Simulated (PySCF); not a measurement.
**PBE0/cc-pVDZ run of C2H4Cl2 (SMILES CC(Cl)Cl)**

Aim: the energy change on altering one bond length of C2H4Cl2 at PBE0/cc-pVDZ, from 2 runs. 

The calculation is run with PySCF 2.14.0.

1 further run of the same task is left out (set aside as unsound or not needed).

**Experimental background.**

From NIST CCCBDB, for the gas: dipole moment 2.06 D.

The results are compared with them further down.

### Step 1. The molecule

C2H4Cl2 has 8 atoms, charge 0, and is taken as a singlet. SMILES: `CC(Cl)Cl`. The shape is that of a PBE0-D4/def2-TZVP optimisation.

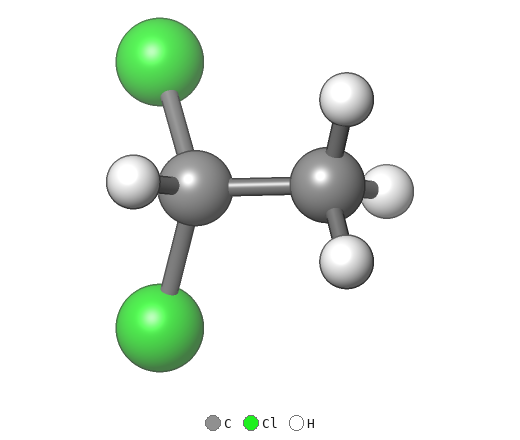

The structure, seen from a chosen angle (carbon grey, chlorine green, hydrogen white).

### Step 2. The energy at PBE0/cc-pVDZ

input.xyz

```xyz
8

C      0.213020     0.798120    -0.002120
C     -0.185930    -0.645420     0.131760
Cl     1.107800    -1.715690    -0.450970
Cl    -1.697540    -0.967710    -0.745710
H      0.389570     1.047800    -1.048450
H     -0.583060     1.435840     0.385990
H      1.127130     0.979860     0.565730
H     -0.370980    -0.932790     1.163760
```

job.py

```python
from pyscf import gto, dft

mol = gto.Mole()
mol.atom = 'input.xyz'
mol.max_memory = 1860
mol.spin = 0
mol.verbose = 3
mol.basis = 'cc-pvdz'
mol.build()

calc0 = dft.RKS(mol, xc='pbe0')
calc0.conv_tol = 1e-10
calc0.grids.level = 5
calc0.kernel()
if not calc0.converged:
    calc0 = calc0.newton().run(calc0.mo_coeff, calc0.mo_occ)

etot = calc0.e_tot
print(f'total energy: {etot:.8f} hartree')
```

Run with:

```
$ OMP_NUM_THREADS=1 python job.py
```

What it wrote:

```text
converged SCF energy = -998.636169192279
total energy: -998.63616919 hartree
```

It took 19 s on 1 thread of Intel Xeon at 2.70GHz, shared host; peak memory 0.43 GiB.

### Step 3. The distorted shape at the same level

input.xyz

```xyz
8

C     -0.061233     0.743594    -0.172487
C     -0.460183    -0.699946    -0.038607
Cl     0.833547    -1.770216    -0.621337
Cl    -1.971793    -1.022236    -0.916077
H      0.115317     0.993274    -1.218817
H     -0.857313     1.381314     0.215623
H      1.127130     0.979860     0.565730
H     -0.645233    -0.987316     0.993393
```

job.py

```python
from pyscf import gto, dft

mol = gto.Mole()
mol.atom = 'input.xyz'
mol.max_memory = 1860
mol.basis = 'cc-pvdz'
mol.verbose = 4
mol.build()

ks = dft.RKS(mol)
ks.xc = 'pbe0'
ks.conv_tol = 1e-10
ks.grids.level = 5
ks.kernel()
if not ks.converged:
    ks = ks.newton().run(ks.mo_coeff, ks.mo_occ)

etot = ks.e_tot
print('E = %.10f Eh' % etot)
```

Run with:

```
$ OMP_NUM_THREADS=1 python job.py
```

What it wrote:

```text
PySCF version 2.14.0

[INPUT] num. atoms = 8
[INPUT] num. electrons = 50
[INPUT] charge = 0
[INPUT] spin (= nelec alpha-beta = 2S) = 0
[INPUT] symmetry False subgroup None
[INPUT] Mole.unit = angstrom
[INPUT] Symbol           X                Y                Z      unit          X                Y                Z       unit  Magmom
[INPUT]  1 C     -0.061233000000   0.743594000000  -0.172487000000 AA   -0.115713599785   1.405189007870  -0.325953190048 Bohr   0.0
[INPUT]  2 C     -0.460183000000  -0.699946000000  -0.038607000000 AA   -0.869619837181  -1.322706241985  -0.072956656491 Bohr   0.0
[INPUT]  3 Cl     0.833547000000  -1.770216000000  -0.621337000000 AA    1.575175541953  -3.345223421323  -1.174156761059 Bohr   0.0
[INPUT]  4 Cl    -1.971793000000  -1.022236000000  -0.916077000000 AA   -3.726148744335  -1.931746074671  -1.731134639013 Bohr   0.0
[INPUT]  5 H      0.115317000000   0.993274000000  -1.218817000000 AA    0.217917547506   1.877015826651  -2.303230325964 Bohr   0.0
[INPUT]  6 H     -0.857313000000   1.381314000000   0.215623000000 AA   -1.620086773029   2.610305152027   0.407468416157 Bohr   0.0
[INPUT]  7 H      1.127130000000   0.979860000000   0.565730000000 AA    2.129967006781   1.851667040416   1.069074760450 Bohr   0.0
[INPUT]  8 H     -0.645233000000  -0.987316000000   0.993393000000 AA   -1.219313656531  -1.865756838401   1.877240704060 Bohr   0.0

nuclear repulsion = 208.578581201824
number of shells = 32
number of NR pGTOs = 162
number of NR cGTOs = 84
basis = cc-pvdz
ecp = {}

******** <class 'pyscf.dft.rks.RKS'> ********
method = RKS
initial guess = minao
damping factor = 0
level_shift factor = 0
DIIS = <class 'pyscf.scf.diis.CDIIS'>
diis_start_cycle = 1
diis_space = 8
diis_damp = 0
SCF conv_tol = 1e-10
SCF conv_tol_grad = None
SCF max_cycles = 50
direct_scf = True
direct_scf_tol = 1e-13
XC library pyscf.dft.libxc version 7.0.0
    S. Lehtola, C. Steigemann, M. J.T. Oliveira, and M. A.L. Marques.,  SoftwareX 7, 1–5 (2018)
XC functionals = pbe0
radial grids:
    Treutler-Ahlrichs [JCP 102, 346 (1995); DOI:10.1063/1.469408] (M4) radial grids

becke partition: Becke, JCP 88, 2547 (1988); DOI:10.1063/1.454033
pruning grids: <function nwchem_prune>
grids dens level: 5
symmetrized grids: False
atomic radii adjust function: <function treutler_atomic_radii_adjust>
small_rho_cutoff = 0
Set gradient conv threshold to 1e-05
Initial guess from minao.
tot grids = 266216
init E= -998.817329237152
  HOMO = -0.336470431100591  LUMO = -0.034671050417963  gap/eV = 8.21238
cycle= 1 E= -998.563410933571  delta_E= 0.254  |g|= 0.358  |ddm|= 2.46
  HOMO = -0.286987005093516  LUMO = -0.00553236107281574  gap/eV = 7.65877
cycle= 2 E= -998.533345638053  delta_E= 0.0301  |g|= 0.52  |ddm|= 0.765
  HOMO = -0.305129873381111  LUMO = 0.0166324174475467  gap/eV = 8.75560
cycle= 3 E= -998.599001828027  delta_E= -0.0657  |g|= 0.0519  |ddm|= 0.432
  HOMO = -0.313926876644568  LUMO = 0.00902744616288942  gap/eV = 8.78803
cycle= 4 E= -998.599664211493  delta_E= -0.000662  |g|= 0.0197  |ddm|= 0.0619
  HOMO = -0.313868686324928  LUMO = 0.0106310248526769  gap/eV = 8.83009
cycle= 5 E= -998.599763581499  delta_E= -9.94e-05  |g|= 0.00563  |ddm|= 0.0201
  HOMO = -0.31315533790498  LUMO = 0.0111624476405097  gap/eV = 8.82514
cycle= 6 E= -998.599772152896  delta_E= -8.57e-06  |g|= 0.000578  |ddm|= 0.00592
  HOMO = -0.313227665417993  LUMO = 0.0111169046147079  gap/eV = 8.82587
cycle= 7 E= -998.599772239565  delta_E= -8.67e-08  |g|= 0.000165  |ddm|= 0.000738
  HOMO = -0.313221650970541  LUMO = 0.0111162196209476  gap/eV = 8.82568
cycle= 8 E= -998.599772247145  delta_E= -7.58e-09  |g|= 1.96e-05  |ddm|= 0.000179
  HOMO = -0.313221490136561  LUMO = 0.0111168912411279  gap/eV = 8.82570
cycle= 9 E= -998.599772247276  delta_E= -1.3e-10  |g|= 5.46e-06  |ddm|= 3.44e-05
  HOMO = -0.313221636451715  LUMO = 0.0111170594929231  gap/eV = 8.82571
cycle= 10 E= -998.599772247273  delta_E= 2.73e-12  |g|= 8.68e-07  |ddm|= 6.1e-06
  HOMO = -0.313221658041897  LUMO = 0.0111171032693358  gap/eV = 8.82571
Extra cycle  E= -998.599772247283  delta_E= -9.78e-12  |g|= 8.77e-07  |ddm|= 2.11e-06
converged SCF energy = -998.599772247283
E = -998.5997722473 Eh
```

Wall time 19 s (1 thread of Intel Xeon at 2.70GHz, shared host); peak memory 0.43 GiB.

### Step 4. What came out

At PBE0/cc-pVDZ:

| quantity | value |
| --- | --- |
| first shape: total energy | -998.63617 Eh |
| first shape: dipole moment | 2.10 D |
| first shape: HOMO energy | -8.52 eV |
| first shape: LUMO energy | 0.36 eV |
| first shape: HOMO–LUMO gap | 8.88 eV |
| distorted shape: total energy | -998.59977 Eh |
| distorted shape: dipole moment | 1.94 D |
| distorted shape: HOMO energy | -8.52 eV |
| distorted shape: LUMO energy | 0.30 eV |
| distorted shape: HOMO–LUMO gap | 8.83 eV |
| energy change with the C1–H7 bond stretched from 1.091 to 1.419 Å | 0.990 eV |

In words: With the C1–H7 bond stretched from 1.091 to 1.419 Å the energy rises by 0.99 eV (95.6 kJ/mol). The first shape isn't relaxed at this level, so the change isn't measured from a minimum. Mulliken charges (first shape) run from -0.22 on C2 to +0.13 on H8. The measured dipole moment is 2.06 D (NIST CCCBDB); the computed value is 0.04 D (1.9 %) too high. Mulliken charges (distorted shape) run from -0.19 on C2 to +0.13 on H8; they depend strongly on the basis.
